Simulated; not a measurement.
**GeAsH$_{7}$: geometry relaxation**

System: GeAsH$_{7}$.
Method: RKS PBE-D4/def2-SVP.

Figures and captions count atoms from 1; the log counts them from 0 in places.

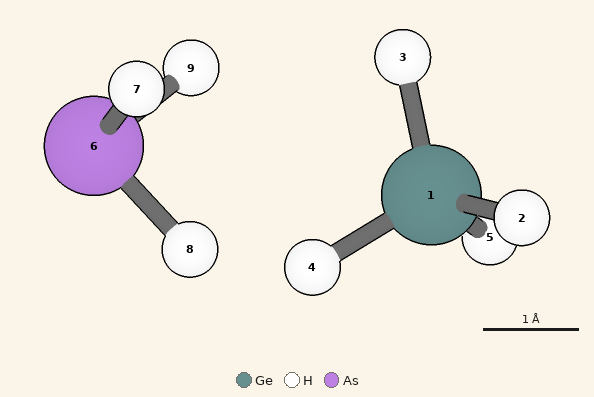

**Figure 1.** The input geometry (ball-and-stick view, seen at a tilt; atoms are numbered from 1 in the order of the input). Sticks mark near contacts. Bond lengths as drawn: As–H 1.50 Å and Ge–H 1.48 Å.

**Input**
```yaml
crystal:
  periodic: [false, false, false]
  atoms:
    - {symbol: Ge, position_ang: [-0.066300, 0.039900, -1.833100]}
    - {symbol: H, position_ang: [0.563200, -1.302900, -1.828200]}
    - {symbol: H, position_ang: [0.950800, 1.058900, -1.478600]}
    - {symbol: H, position_ang: [-1.178300, 0.077500, -0.851000]}
    - {symbol: H, position_ang: [-0.593100, 0.328200, -3.190200]}
    - {symbol: As, position_ang: [-0.336300, 0.335800, 2.618100]}
    - {symbol: H, position_ang: [0.812000, -0.408200, 3.223200]}
    - {symbol: H, position_ang: [-0.703200, -0.892900, 1.847100]}
    - {symbol: H, position_ang: [0.551300, 0.763800, 1.492700]}
basis:
  gaussian: {orbitals: def2-SVP}
hamiltonian: {xc: pbe, dispersion: d4}
relax: {f_tol: 0.03, max_steps: 250}
```

Hardware: 4 threads of AMD EPYC, 31 GiB of memory available, shared host.

Launch command:
```bash
dft run in.yaml --threads 4 --pin off --events-out ev --progress --plain --max-ram 9574MiB
```

**Output**
```
Functional definition: PBE
  name "PBE"
  cite "Perdew, Burke & Ernzerhof, Phys. Rev. Lett. 77, 3865 (1996) doi:10.1103/PhysRevLett.77.3865"
  parent pbe
  parameter kappa = 0.804
  parameter beta = 0.06672455060314922
  exchange = pbe_x(kappa = kappa, mu = beta*pi^2/3)
  correlation = pbe_c(beta = beta)
1120 factors; their error is unknown
mean field evaluation 1: about -117438.2973 eV, gradient 2.7e1 eV
mean field evaluation 2: about -117439.0133 eV, gradient 2.4e1 eV
mean field evaluation 4: about -117439.6028 eV, gradient 5.0e-1 eV
mean field evaluation 8: about -117439.5349 eV, gradient 4.5e-3 eV
mean field -117439.53487513 eV, -4315.8233032851 hartree, gradient 4.9e-5 eV, S^2 0.000000; 0 other end points of the search recorded, 0 dependent functions left out
the calculation of the forces begins
reference -117439.53491253 eV, -4315.8233046595 hartree; 36, 36 occupied and 63, 63 virtual orbitals, 1120 factors
relax step   1: F+E_penalty+E_count = -117439.65307452 eV  Δ(F+E_penalty+E_count) = +0.000e0 eV  max|allowed force component| = 1.110e0 eV/Å  Δτ_max = 0.0000 Å  (22 SCF iters, accepted)
these checks for a lower state are left out or cut short: starts, cluster_reference, orbital_swaps, neighbouring_geometries, increment
1120 factors; their error is unknown
mean field evaluation 16: about -117439.7321 eV, gradient 5.8e-2 eV
mean field -117439.73215676 eV, -4315.8305532515 hartree, gradient 4.4e-5 eV, S^2 0.000000; 0 other end points of the search recorded, 0 dependent functions left out
[... from here on the field's lines of each further geometry are left out, up to the last ...]
relax step   2: F+E_penalty+E_count = -117439.85050049 eV  Δ(F+E_penalty+E_count) = -1.974e-1 eV  max|allowed force component| = 2.391e-1 eV/Å  Δτ_max = 0.0694 Å  (21 SCF iters, accepted)
relax step   3: F+E_penalty+E_count = -117439.86319773 eV  Δ(F+E_penalty+E_count) = -1.270e-2 eV  max|allowed force component| = 3.639e-2 eV/Å  Δτ_max = 0.0296 Å  (23 SCF iters, accepted)
relax step   4: F+E_penalty+E_count = -117439.86406664 eV  Δ(F+E_penalty+E_count) = -8.689e-4 eV  max|allowed force component| = 1.052e-2 eV/Å  Δτ_max = 0.0179 Å  (23 SCF iters, accepted)
relax step   5: F+E_penalty+E_count = -117439.86569198 eV  Δ(F+E_penalty+E_count) = -1.625e-3 eV  max|allowed force component| = 2.152e-2 eV/Å  Δτ_max = 0.0675 Å  (21 SCF iters, accepted)
relax step   6: F+E_penalty+E_count = -117439.86431437 eV  Δ(F+E_penalty+E_count) = +1.378e-3 eV  max|allowed force component| = 2.516e-1 eV/Å  Δτ_max = 0.1872 Å  (24 SCF iters, rejected (line search))
relax step   7: F+E_penalty+E_count = -117439.86763088 eV  Δ(F+E_penalty+E_count) = -1.939e-3 eV  max|allowed force component| = 4.752e-2 eV/Å  Δτ_max = 0.0913 Å  (22 SCF iters, accepted)
relax step   8: F+E_penalty+E_count = -117439.86848185 eV  Δ(F+E_penalty+E_count) = -8.510e-4 eV  max|allowed force component| = 9.212e-2 eV/Å  Δτ_max = 0.0979 Å  (22 SCF iters, accepted)
relax step   9: F+E_penalty+E_count = -117439.86941825 eV  Δ(F+E_penalty+E_count) = -9.364e-4 eV  max|allowed force component| = 9.294e-2 eV/Å  Δτ_max = 0.0583 Å  (22 SCF iters, accepted)
relax step  10: F+E_penalty+E_count = -117439.87016680 eV  Δ(F+E_penalty+E_count) = -7.485e-4 eV  max|allowed force component| = 5.076e-2 eV/Å  Δτ_max = 0.0300 Å  (22 SCF iters, accepted)
relax step  11: F+E_penalty+E_count = -117439.87130064 eV  Δ(F+E_penalty+E_count) = -1.134e-3 eV  max|allowed force component| = 3.081e-2 eV/Å  Δτ_max = 0.0811 Å  (22 SCF iters, accepted)
relax step  12: F+E_penalty+E_count = -117439.87181867 eV  Δ(F+E_penalty+E_count) = -5.180e-4 eV  max|allowed force component| = 4.737e-2 eV/Å  Δτ_max = 0.1077 Å  (21 SCF iters, accepted)
the calculation of the forces begins
reference -117439.74770680 eV, -4315.8311247047 hartree; 36, 36 occupied and 63, 63 virtual orbitals, 1120 factors
relax step  13: F+E_penalty+E_count = -117439.87203851 eV  Δ(F+E_penalty+E_count) = -2.198e-4 eV  max|allowed force component| = 2.232e-2 eV/Å  Δτ_max = 0.0149 Å  (23 SCF iters, accepted)
```

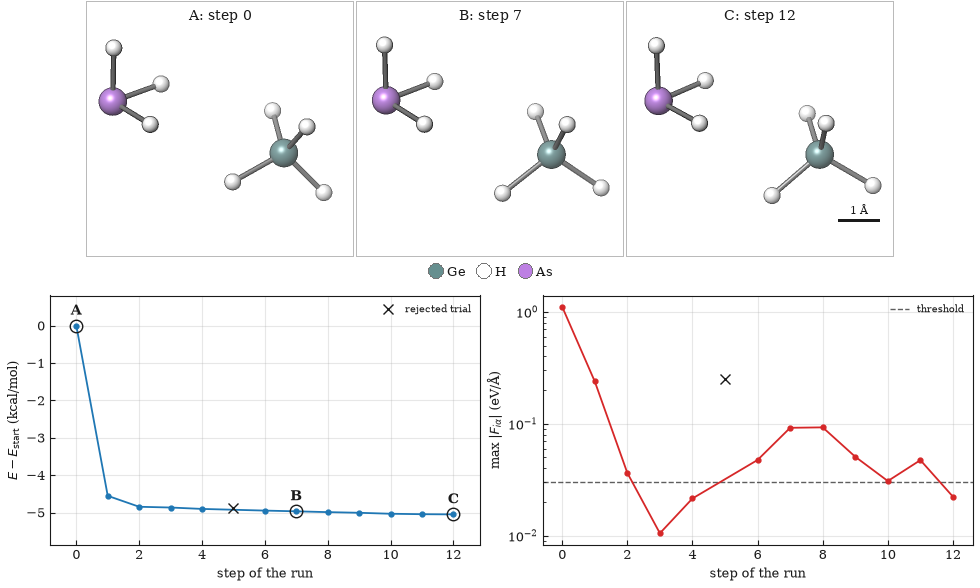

**Figure 2.** Frames of the relaxation (ball-and-stick view, seen at a tilt) above the curves, on which the letters mark them (the first geometry is step 0 here and step 1 in the log).

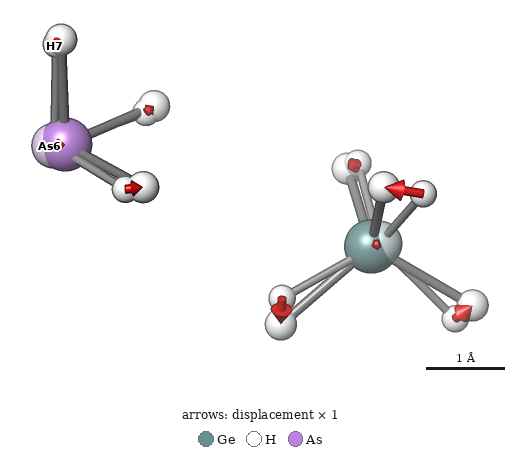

**Figure 3.** Start (faint) and end (solid) with the displacements as red arrows, at true length (ball-and-stick view, seen at a tilt). The two geometries are laid on each other by the best rigid fit. After 12 geometry steps the energy has fallen by 5.05 kcal/mol. Largest force component: 1.1 eV/Å at the start, 0.022 eV/Å at the end. The line search rejected the trial step at point 5 (counted from 0) and went back. The largest move after the best rigid fit is that of H2, 0.53 Å. Largest moves by element: H 0.53 Å, As 0.15 Å, Ge 0.11 Å. Among the contacts that change: Ge1–H2 1.483 → 1.549 Å, As6–H7 1.496 → 1.541 Å. (Atoms are counted from 1 in the order of the input.)

```
1120 factors; their error is unknown
mean field -117439.74766998 eV, -4315.8311233517 hartree, gradient 4.8e-5 eV, S^2 0.000000; 1 other end points of the search recorded, 0 dependent functions left out
the calculation of the forces begins
reference -117439.74770680 eV, -4315.8311247047 hartree; 36, 36 occupied and 63, 63 virtual orbitals, 1120 factors
Total energy: -117439.87207533 eV, -4315.8356951639 hartree
Atom 0 at    -0.133241     0.098924    -1.757761 Å, force     0.020603    -0.012625    -0.003112 eV/Å
Atom 1 at     0.478097    -1.253639    -1.314199 Å, force    -0.008527     0.022317    -0.007330 eV/Å
Atom 2 at     0.848172     1.247451    -1.415704 Å, force    -0.006908    -0.012424    -0.002216 eV/Å
Atom 3 at    -1.471010     0.327914    -1.013179 Å, force    -0.004116     0.003315     0.003600 eV/Å
Atom 4 at    -0.388763     0.077443    -3.285660 Å, force    -0.000139    -0.001201     0.008969 eV/Å
Atom 5 at    -0.282429     0.233996     2.509262 Å, force     0.001553    -0.013160    -0.017636 eV/Å
Atom 6 at     0.885478    -0.495868     3.200483 Å, force     0.000775     0.002031    -0.001431 eV/Å
Atom 7 at    -0.597594    -1.011949     1.658907 Å, force     0.001287     0.010147     0.008850 eV/Å
Atom 8 at     0.661390     0.775828     1.417850 Å, force    -0.004528     0.001600     0.010305 eV/Å
Dipole moment:     0.059196    -0.047704    -0.025765 e Å
```

**Trajectory as extended XYZ (Å, eV, eV/Å), 13 frames, from step=1 to step=13**
```
9
Properties=species:S:1:pos:R:3:forces:R:3 step=1 energy=-117439.65307
Ge   -0.0663    0.0399   -1.8331   -0.0246  -0.0007  -0.0168
H     0.5632   -1.3029   -1.8282    0.5070  -1.1101   0.0258
H     0.9508    1.0589   -1.4786    0.8330   0.8486   0.3165
H    -1.1783    0.0775   -0.8510   -0.8904   0.0309   0.7802
H    -0.5931    0.3282   -3.1902   -0.4367   0.2336  -1.1051
As   -0.3363    0.3358    2.6181   -0.7305   0.6583   0.5577
H     0.8120   -0.4082    3.2232    0.6192  -0.3636   0.4692
H    -0.7032   -0.8929    1.8471   -0.3309  -0.6584  -0.4044
H     0.5513    0.7638    1.4927    0.4539   0.3614  -0.6231
9
Properties=species:S:1:pos:R:3:forces:R:3 step=2 energy=-117439.85050
Ge   -0.0668    0.0407   -1.8362   -0.0087  -0.0031  -0.0040
H     0.5800   -1.3486   -1.8182    0.1078  -0.2343   0.0088
H     0.9789    1.0951   -1.4575    0.1757   0.1821   0.0679
H    -1.2193    0.0803   -0.8274   -0.2051   0.0105   0.1622
H    -0.6083    0.3364   -3.2397   -0.0828   0.0480  -0.2382
As   -0.3204    0.3213    2.6063   -0.2391   0.2191   0.1792
H     0.8406   -0.4146    3.2862    0.0977  -0.0839  -0.0246
H    -0.7533   -0.9256    1.8270    0.0546  -0.1020  -0.0682
H     0.5687    0.8151    1.4595    0.0999  -0.0364  -0.0831
9
Properties=species:S:1:pos:R:3:forces:R:3 step=3 energy=-117439.86320
Ge   -0.0704    0.0412   -1.8446   -0.0044   0.0016   0.0040
H     0.5834   -1.3624   -1.8176   -0.0082   0.0106   0.0052
H     0.9837    1.1076   -1.4562   -0.0117  -0.0065   0.0009
H    -1.2436    0.0844   -0.8351    0.0014   0.0020  -0.0143
H    -0.6055    0.3372   -3.2679    0.0111  -0.0047   0.0057
As   -0.3340    0.3360    2.6281    0.0329  -0.0364  -0.0306
H     0.8396   -0.4190    3.2809    0.0004   0.0089   0.0285
H    -0.7302   -0.9246    1.8367   -0.0207   0.0020   0.0012
H     0.5769    0.7996    1.4756   -0.0009   0.0225  -0.0005
9
Properties=species:S:1:pos:R:3:forces:R:3 step=4 energy=-117439.86407
Ge   -0.0741    0.0424   -1.8427   -0.0013   0.0000  -0.0011
H     0.5791   -1.3610   -1.8054   -0.0056   0.0058   0.0076
H     0.9761    1.1097   -1.4475   -0.0087  -0.0032   0.0032
H    -1.2574    0.0885   -0.8457   -0.0022   0.0031  -0.0105
H    -0.5933    0.3332   -3.2727    0.0068  -0.0025   0.0035
As   -0.3269    0.3315    2.6231    0.0029  -0.0050  -0.0094
H     0.8442   -0.4192    3.2861   -0.0020   0.0015  -0.0006
H    -0.7301   -0.9276    1.8325    0.0071   0.0027   0.0020
H     0.5825    0.8025    1.4722    0.0029  -0.0023   0.0053
9
Properties=species:S:1:pos:R:3:forces:R:3 step=5 energy=-117439.86569
Ge   -0.0861    0.0461   -1.8352   -0.0150   0.0001   0.0004
H     0.5643   -1.3569   -1.7511   -0.0096   0.0123   0.0031
H     0.9478    1.1186   -1.4119   -0.0072  -0.0027  -0.0025
H    -1.3084    0.1072   -0.8858    0.0089   0.0011  -0.0148
H    -0.5499    0.3183   -3.2889    0.0147  -0.0075   0.0199
As   -0.3106    0.3244    2.6097   -0.0177   0.0156   0.0061
H     0.8574   -0.4232    3.2817   -0.0013  -0.0034  -0.0170
H    -0.7151   -0.9343    1.8193    0.0215   0.0007  -0.0011
H     0.6008    0.7999    1.4622    0.0057  -0.0163   0.0059
9
Properties=species:S:1:pos:R:3:forces:R:3 step=6 energy=-117439.86431 accepted=F
Ge   -0.1227    0.0614   -1.7903   -0.1278  -0.0376  -0.1176
H     0.5163   -1.3396   -1.5709   -0.0660   0.1015   0.0017
H     0.8663    1.1540   -1.3085   -0.0363  -0.0177  -0.0122
H    -1.4560    0.1680   -0.9825    0.1968  -0.0157  -0.1214
H    -0.4130    0.2601   -3.3154    0.0318  -0.0273   0.2516
As   -0.2687    0.3045    2.5526   -0.0382   0.0366   0.0294
H     0.8935   -0.4379    3.2404   -0.0007  -0.0088  -0.0327
H    -0.6670   -0.9549    1.7605    0.0327  -0.0042  -0.0064
H     0.6513    0.7845    1.4140    0.0077  -0.0267   0.0077
9
Properties=species:S:1:pos:R:3:forces:R:3 step=7 energy=-117439.86763
Ge   -0.0991    0.0538   -1.8174   -0.0475  -0.0099  -0.0063
H     0.5406   -1.3494   -1.6632   -0.0058   0.0339  -0.0021
H     0.9109    1.1401   -1.3724   -0.0017  -0.0114  -0.0041
H    -1.3684    0.1384   -0.9310    0.0279   0.0040  -0.0220
H    -0.4929    0.2886   -3.2996    0.0215  -0.0132   0.0411
As   -0.2946    0.3153    2.5861   -0.0124   0.0072   0.0030
H     0.8719   -0.4317    3.2609    0.0009  -0.0029  -0.0077
H    -0.6910   -0.9444    1.7935    0.0119  -0.0011  -0.0031
H     0.6227    0.7894    1.4430    0.0052  -0.0066   0.0013
9
Properties=species:S:1:pos:R:3:forces:R:3 step=8 energy=-117439.86848
Ge   -0.1215    0.0634   -1.7939   -0.0018  -0.0233  -0.0460
H     0.5255   -1.3279   -1.5689   -0.0509   0.0274   0.0074
H     0.8773    1.1550   -1.3381   -0.0162   0.0199  -0.0027
H    -1.4312    0.1810   -0.9682    0.0640  -0.0129  -0.0472
H    -0.4327    0.2469   -3.3056    0.0021  -0.0082   0.0921
As   -0.2792    0.3033    2.5572   -0.0088   0.0027   0.0038
H     0.8854   -0.4424    3.2363    0.0015  -0.0020  -0.0034
H    -0.6673   -0.9574    1.7620    0.0061  -0.0023  -0.0048
H     0.6439    0.7781    1.4193    0.0040  -0.0014   0.0007
9
Properties=species:S:1:pos:R:3:forces:R:3 step=9 energy=-117439.86942
Ge   -0.1205    0.0695   -1.7826   -0.0623  -0.0306  -0.0473
H     0.5067   -1.3238   -1.5138   -0.0201   0.0571  -0.0038
H     0.8600    1.1787   -1.3282   -0.0041  -0.0106  -0.0071
H    -1.4493    0.1990   -0.9898    0.0627  -0.0016  -0.0335
H    -0.4110    0.2241   -3.3022    0.0223  -0.0116   0.0929
As   -0.2723    0.2949    2.5415   -0.0127   0.0055   0.0073
H     0.8914   -0.4493    3.2243    0.0005  -0.0026  -0.0082
H    -0.6577   -0.9656    1.7446    0.0101  -0.0008  -0.0038
H     0.6528    0.7726    1.4063    0.0037  -0.0048   0.0034
9
Properties=species:S:1:pos:R:3:forces:R:3 step=10 energy=-117439.87017
Ge   -0.1222    0.0731   -1.7811   -0.0360  -0.0185  -0.0136
H     0.5016   -1.3151   -1.4856   -0.0092   0.0419  -0.0090
H     0.8568    1.1894   -1.3412   -0.0018  -0.0125  -0.0051
H    -1.4506    0.2149   -0.9933    0.0329   0.0035  -0.0209
H    -0.4072    0.2059   -3.3008    0.0127  -0.0121   0.0508
As   -0.2756    0.2890    2.5391    0.0109  -0.0164  -0.0090
H     0.8898   -0.4558    3.2184   -0.0014   0.0021   0.0098
H    -0.6477   -0.9710    1.7349   -0.0062   0.0011  -0.0028
H     0.6551    0.7696    1.4096   -0.0019   0.0109  -0.0002
9
Properties=species:S:1:pos:R:3:forces:R:3 step=11 energy=-117439.87130
Ge   -0.1286    0.0840   -1.7695    0.0228  -0.0135   0.0154
H     0.4909   -1.2900   -1.4092   -0.0082   0.0308  -0.0061
H     0.8486    1.2164   -1.3662   -0.0057  -0.0163  -0.0062
H    -1.4621    0.2622   -1.0042   -0.0084   0.0043   0.0038
H    -0.3943    0.1515   -3.2933   -0.0008  -0.0041  -0.0059
As   -0.2757    0.2669    2.5229    0.0023  -0.0139  -0.0111
H     0.8888   -0.4725    3.2097   -0.0015   0.0014   0.0000
H    -0.6289   -0.9884    1.7020    0.0028   0.0089   0.0039
H     0.6614    0.7700    1.4079   -0.0032   0.0023   0.0062
9
Properties=species:S:1:pos:R:3:forces:R:3 step=12 energy=-117439.87182
Ge   -0.1351    0.0988   -1.7540    0.0421  -0.0283  -0.0009
H     0.4774   -1.2547   -1.3084   -0.0215   0.0474  -0.0170
H     0.8426    1.2487   -1.4020   -0.0142  -0.0216  -0.0104
H    -1.4768    0.3246   -1.0159   -0.0075   0.0015   0.0030
H    -0.3816    0.0793   -3.2842    0.0023   0.0005   0.0228
As   -0.2793    0.2373    2.5025    0.0076  -0.0166  -0.0181
H     0.8869   -0.4947    3.1945   -0.0022   0.0016   0.0015
H    -0.6011   -1.0114    1.6578    0.0057   0.0184   0.0087
H     0.6672    0.7722    1.4096   -0.0123  -0.0028   0.0104
9
Properties=species:S:1:pos:R:3:forces:R:3 step=13 energy=-117439.87204
Ge   -0.1332    0.0989   -1.7578    0.0206  -0.0126  -0.0031
H     0.4781   -1.2536   -1.3142   -0.0085   0.0223  -0.0073
H     0.8482    1.2475   -1.4157   -0.0069  -0.0124  -0.0022
H    -1.4710    0.3279   -1.0132   -0.0041   0.0033   0.0036
H    -0.3888    0.0774   -3.2857   -0.0001  -0.0012   0.0090
As   -0.2824    0.2340    2.5093    0.0016  -0.0132  -0.0176
H     0.8855   -0.4959    3.2005    0.0008   0.0020  -0.0014
H    -0.5976   -1.0119    1.6589    0.0013   0.0101   0.0089
H     0.6614    0.7758    1.4179   -0.0045   0.0016   0.0103
```

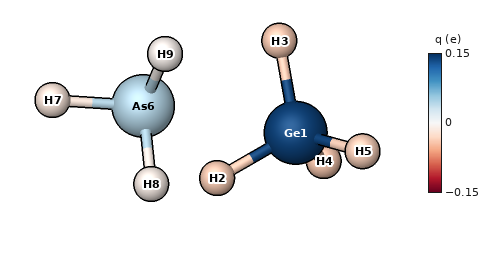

**Figure 4.** Mulliken charges, as the colour of each atom (ball-and-stick view, seen at a tilt; atoms are numbered from 1 in the order of the input; Mulliken charges depend strongly on the basis). By element: Ge +0.14, H −0.04 to −0.01 and As +0.04 e.

**Results in brief**

```json
{"quantity": "outcome", "value": "converged"}
{"quantity": "total energy", "value": "−117439.8721 eV"}
{"quantity": "mean-field energy", "value": "−117439.7477 eV"}
{"quantity": "dispersion energy", "value": "−0.1244 eV"}
{"quantity": "SCF solution under orbital rotations", "value": "stable"}
{"quantity": "largest force (length of the vector) at the end", "value": "0.025 eV/Å"}
{"quantity": "dipole moment", "value": "0.39 D"}
{"quantity": "wall time", "value": "11 s (CPU time 34 s)"}
{"quantity": "peak memory", "value": "0.15 GiB"}
```
